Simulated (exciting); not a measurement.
Consider RbNO3, space group R3m.

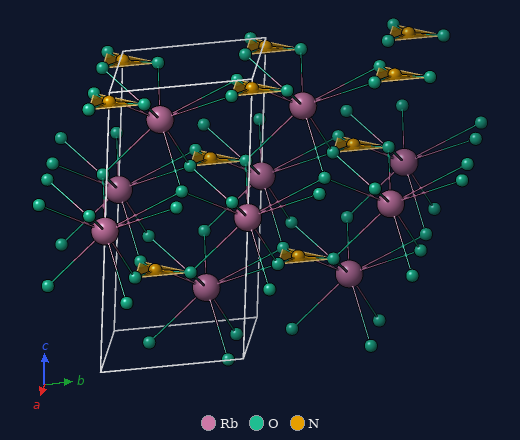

The structure (rubidium pink, oxygen teal, nitrogen orange). 1×2×1 conventional cells are drawn. Some periodic images of atoms are drawn too.

```cif
data_structure
_symmetry_space_group_name_H-M 'P 1'
_symmetry_Int_Tables_number 1
_cell_length_a 4.7513
_cell_length_b 4.7513
_cell_length_c 4.7513
_cell_angle_alpha 72.807
_cell_angle_beta 72.807
_cell_angle_gamma 72.807
_cell_volume 95.30
loop_
_atom_site_label
_atom_site_type_symbol
_atom_site_fract_x
_atom_site_fract_y
_atom_site_fract_z
_atom_site_occupancy
Rb1 Rb 0.50509 0.50509 0.50509 1
O2 O 0.09510 0.09510 0.70556 1
O3 O 0.70556 0.09510 0.09510 1
O4 O 0.09510 0.70556 0.09510 1
N5 N 0.96626 0.96626 0.96626 1
```

Absorber: atom 5, with 3 O at 1.27 Å (trigonal planar, site symmetry 3m). Method: exciting, all-electron LAPW+lo, PBEsol, exchange and screened direct term (singlet BSE), 3×3×3 shifted k points, 38 conduction bands, |G+q| up to 3 bohr⁻¹, full RPA screening with nempty = 67, Lorentzian half width 0.45 eV.

Predict the N K near-edge structure at this level.

Bound core exciton? Yes on this mesh: the first bright state (over 5 % of the brightest) lies at -7.24 eV from the Kohn–Sham onset; weaker or dark states reach down to -7.48 eV. Maxima (height): -7.3 eV (0.48) and 0.5 eV (1.00).

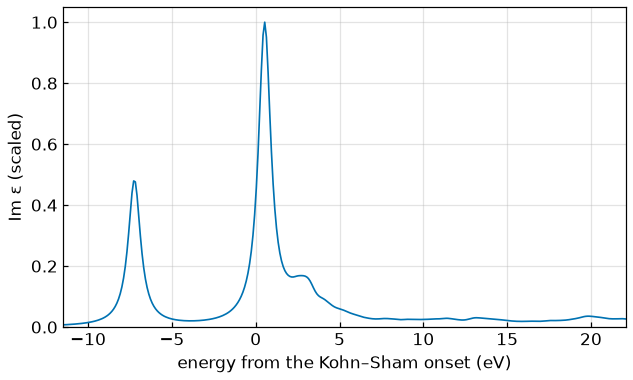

Energy from the Kohn–Sham onset, core level to the lowest empty state found on the meshes used; Im ε in relative units.

A mesh of 27 points doesn't converge binding energies, and fine structure above the first lines is partly noise of the mesh. Exchange and the short-range direct term aren't converged in the kernel cutoff. The zero comes from the unshifted 3×3×3 ground-state mesh; it is exact only where the band minimum lies on that mesh. The structure is a Materials Project entry, computed there, and may be a hypothetical form.

Wall times in the study that this comes from, which may hold more runs than are used here (exciting, PBEsol, LAPW, RbNO3, 5 atoms, k-mesh 3×3×3), all on 4 MPI ranks of Intel Xeon at 2.50GHz (Skylake/Cascade Lake), shared host:

| run | empty bands | runs | wall time |
| --- | --- | --- | --- |
| SCF | – | 2 | 18 to 20 min each |
| core-level BSE | 38 | 1 | 38 min |

Each time is that of one step. Some steps read the files of earlier runs, which need not all be listed here.

[Banner, clock and machine lines of the logs are left out without a mark of their own.]

[Logs are printed without paths, hosts, clocks, repeated set-up lines and the standing remarks that a program may print on its own settings, such as how far it seeks lower states.]

[Hosts, paths, dates, database ids (printed as entryN), source tags and the programs' standing remarks are cut or masked in the printed files.]
